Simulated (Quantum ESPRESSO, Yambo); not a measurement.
# Excitons of BaO2 (I4/mmm): kernels and approximations, part 4 of 4

How far does the k mesh set the exciton binding of BaO2 (I4/mmm)?

Quantum ESPRESSO 7.5 and Yambo 5.3.0; LDA and many-body steps on it, plane waves. Known limits of the many-body steps: not at the basis limit; no spin-orbit coupling; bindings not settled in the k mesh.

So far. Step 15 (k mesh (6×6×6)): The lowest state lies at 3.237 eV, 0.547 eV under the direct gap. Step 16 (Empty states on the mesh, 8×8×8 mesh, 39 bands): On this mesh the gap is 1.905 eV.

## Step 18: k mesh (8×8×8)

This step: Bethe-Salpeter equation on LDA with a scissors shift, plane waves, norm-conserving pseudopotentials.

Contents of bse14.in:

```
optics
bss
bse
em1s
dipoles
rim_cut
RandQpts= 1000000
RandGvec= 1 RL
Chimod= "HARTREE"
BSKmod= "SEX"
BSEmod= "resonant"
BSSmod= "d"
BSENGexx= 30 Ry
BSENGBlk= 4 Ry
% BSEQptR
 1 | 1 |
%
% BSEBands
 10 | 14 |
%
% BEnRange
 0 | 7 | eV
%
% BDmRange
 0.1 | 0.1 | eV
%
BEnSteps= 141
% BLongDir
 1 | 0 | 0 |
%
% BndsRnXs
 1 | 39 |
%
NGsBlkXs= 4 Ry
% LongDrXs
 1 | 1 | 1 |
%
% KfnQP_E
 1.878 | 1.0 | 1.0 |
%
WRbsWF
```

Launch:

```console
$ OMP_NUM_THREADS=1 mpirun -n 4 yambo -F bse14.in -J bse14 -C bse14 > bse14.log
```

What it wrote:

```text
 Yambo, version 5.3.0

 [02] CORE Variables Setup
 =========================

  [... cell, symmetries and grids as in the set-up ...]

  [02.05] Energies & Occupations
  ==============================

  [X] === General ===
  [X] Electronic Temperature                        :  0.000000  0.000000 [eV K]
  [X] Bosonic    Temperature                        :  0.000000  0.000000 [eV K]
  [X] Finite Temperature mode                       : no
  [X] El. density                                   :  0.44914E+24 [cm-3]
[...]
[08.01.04] Independent Particles properties @q1
   ===============================================

   ==========================================================

   [BSE] Exchange components :   919
   [BSE] Correlation components :    45   533

    [08.01.05.01] Screened interaction header I/O
    =============================================

    [08.01.05.02] Main kernel loop
    ==============================

    [08.01.05.03] Wave-Function Phases
    ==================================

    [BSE] WF phases found       :  83.13559 [o/o]

   [08.01.06] BSE solver(s) @q1
   ============================

   [08.01.07] Diago Solver @q1
   ===========================

 [11] Game Over & Game summary
```

Numbers from this step:

| Item | Value |
| --- | --- |
| transitions in the window | 3072 |
| direct gap of the transition levels | 3.783 eV |
| lowest state | 3.300 eV |
| first strong exciton (over a fiftieth of the strongest listed) | 3.697 eV |
| binding of the lowest state below the direct gap | 0.4832 eV |
| Coulomb term of one mesh cell | 0.3937 eV |

The binding is 1.2 times the screened Coulomb term of one mesh cell (0.39 eV), so it is not shown settled.

The lowest state lies at 3.300 eV, 0.483 eV under the direct gap.

The ε₂ has structure finer than the step of the table below, so its rows give means over 0.5 eV, whole bins alone (the curve runs from 0 to 7 eV). Peaks (eV: height): BSE 6.20: 7.13; no electron-hole interaction 5.55: 0.672, 6.40: 0.595.

Field along x; broadening 0.1 eV; transition window only. Limits: finite bands, cutoff and mesh; no spin-orbit coupling; exciton not shown settled in the k mesh. The ε₂ by photon energy; means over each step:

| photon energy (eV) | BSE | no electron-hole interaction |
| --- | --- | --- |
| 0.5 | 0.00620 | 0.00404 |
| 1.0 | 0.00752 | 0.00471 |
| 1.5 | 0.00935 | 0.00555 |
| 2.0 | 0.0120 | 0.00667 |
| 2.5 | 0.0165 | 0.00819 |
| 3.0 | 0.0258 | 0.0104 |
| 3.5 | 0.0893 | 0.0139 |
| 4.0 | 0.242 | 0.0229 |
| 4.5 | 0.145 | 0.0390 |
| 5.0 | 0.522 | 0.0949 |
| 5.5 | 0.902 | 0.507 |
| 6.0 | 3.35 | 0.489 |
| 6.5 | 3.50 | 0.555 |

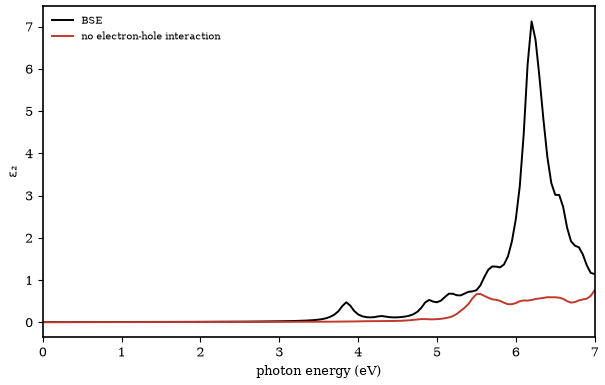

ε₂, plotted against photon energy.

The window of bands is narrower than in the first exciton run, so this row is not like for like with it.

## Step 19: The runs together

| run | mesh | transitions | broadening (eV) | direct gap (eV) | lowest state (eV) | binding (eV) | mesh cell's term (eV) | tallest peak (eV) | height |
| --- | --- | --- | --- | --- | --- | --- | --- | --- | --- |
| excitons | 4×4×4 | 768 | 0.1 | 3.783 | 3.049 | 0.735 | 0.779 | 6.20 | 7.89 |
| levels from G0W0 | 4×4×4 | 384 | 0.1 | 3.783 | 3.056 | 0.728 | 0.779 | 6.60 | 6.91 |
| triplet (no exchange term) | 4×4×4 | 384 | 0.1 | 3.783 | 2.860 | 0.923 | 0.779 | - | - |
| beyond Tamm-Dancoff | 4×4×4 | 384 | 0.1 | 3.783 | 3.049 | 0.734 | 0.779 | 6.20 | 7.52 |
| finite momentum (q 2) | 4×4×4 | 384 | 0.1 | - | 3.178 | - | - | 6.35 | 3.78 |
| finite momentum (q 3) | 4×4×4 | 384 | 0.1 | - | 3.313 | - | - | 6.40 | 0.443 |
| RPA with local fields (no direct term) | 4×4×4 | 768 | 0.1 | 3.783 | - | - | - | 8.10 | 5.97 |
| k mesh (6×6×6) | 6×6×6 | 1296 | 0.1 | 3.783 | 3.237 | 0.547 | 0.525 | 6.35 | 8.29 |
| k mesh (8×8×8) | 8×8×8 | 3072 | 0.1 | 3.783 | 3.300 | 0.483 | 0.394 | 6.20 | 7.13 |

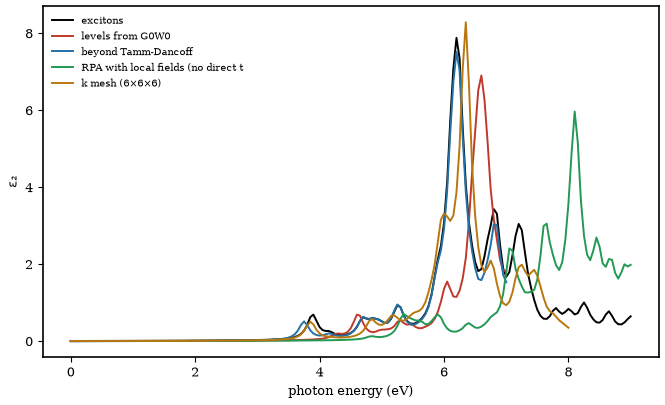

The spectra of the runs.

## Step 20: Summary of results

- excitons: lowest state 3.049 eV (not settled in the k mesh)
- levels from G0W0: lowest state 3.056 eV (not settled in the k mesh)
- triplet (no exchange term): lowest state 2.860 eV (not settled in the k mesh)
- beyond Tamm-Dancoff: lowest state 3.049 eV (not settled in the k mesh)
- finite momentum (q 2): lowest state 3.178 eV (not settled in the k mesh)
- finite momentum (q 3): lowest state 3.313 eV (not settled in the k mesh)
- RPA with local fields (no direct term): tallest peak 8.1 eV
- k mesh (6×6×6): lowest state 3.237 eV (not settled in the k mesh)
- k mesh (8×8×8): lowest state 3.300 eV (not settled in the k mesh)

On the 4×4×4 mesh the lowest exciton lies at 3.049 eV, 0.735 eV below the direct gap; one cell of the mesh carries a screened Coulomb term of 0.78 eV by a cubic estimate, rough for this lattice, so this binding is not shown settled. That state is dark or weak; the first strong one lies at 3.885 eV. Bindings below are those of the lowest state. Between the two densest meshes the binding falls by 0.48 of the fall in the mesh cell's term (the screened Coulomb energy of a charge repeated on the supercell that the mesh stands for). The binding is still 1.2 times that term, so the mesh does not resolve the exciton and no limit can be drawn. Levels from G0W0, against «excitons (4×4×4)»: the lowest state moves by +0.007 eV (keys changed: BSEBands, BEnSteps, KfnQP_E, BEnRange and the band window). Triplet (no exchange term), against «excitons (4×4×4)»: the lowest state moves by −0.188 eV (keys changed: BSEBands, BSENGexx, BEnSteps, BEnRange and the band window). Triplets are dark. Beyond Tamm-Dancoff, against «excitons (4×4×4)»: the lowest state stays within 0.01 eV (keys changed: BSEBands, BSEmod, BEnSteps, BEnRange and the band window). Finite momentum (q 2), against «excitons (4×4×4)»: the lowest state moves by +0.129 eV (keys changed: BSEBands, BSEQptR, BEnSteps, BEnRange and the band window). Finite momentum (q 3), against «excitons (4×4×4)»: the lowest state moves by +0.265 eV (keys changed: BSEBands, BSEQptR, BEnSteps, BEnRange and the band window). RPA with local fields (no direct term), against «excitons (4×4×4)»: the tallest peak goes from 6.20 eV to 8.10 eV (keys changed: BSKmod, BSSmod and BSHayTrs). k mesh (6×6×6), against «excitons (4×4×4)»: the lowest state moves by +0.188 eV (keys changed: BndsRnXs, NGsBlkXs, BSEBands, BSENGBlk, BEnSteps, BEnRange, the mesh and the band window). k mesh (8×8×8), against «k mesh (6×6×6)»: the lowest state moves by +0.064 eV (keys changed: BEnSteps, BEnRange and the mesh). A rigid shift treats all transitions alike. In the G0W0 table the openings from the upper filled bands to the empty bands at the same k run from +1.88 to +3.19 eV (median +2.29), where the shift is +1.88 eV, so peaks stand off by such differences. Lines within a few meV of each other can be one level split by numerical noise, or distinct levels. Screening is static and electronic alone, and only transitions inside the band window count. The many-body steps are scalar-relativistic: spin-orbit coupling is not in them.

[Paths, hosts, dates, memory and timing lines, banners, echoed tables and standing remarks are left out of the program output.]

[Logs are printed without paths, hosts, clocks, repeated set-up lines and the standing remarks that a program may print on its own settings, such as how far it seeks lower states.]

[Runs of the session that timed out or met a known fault of the program may be left out.]

[Hosts, paths, dates, database ids (printed as entryN), source tags and the programs' standing remarks are cut or masked in the printed files.]
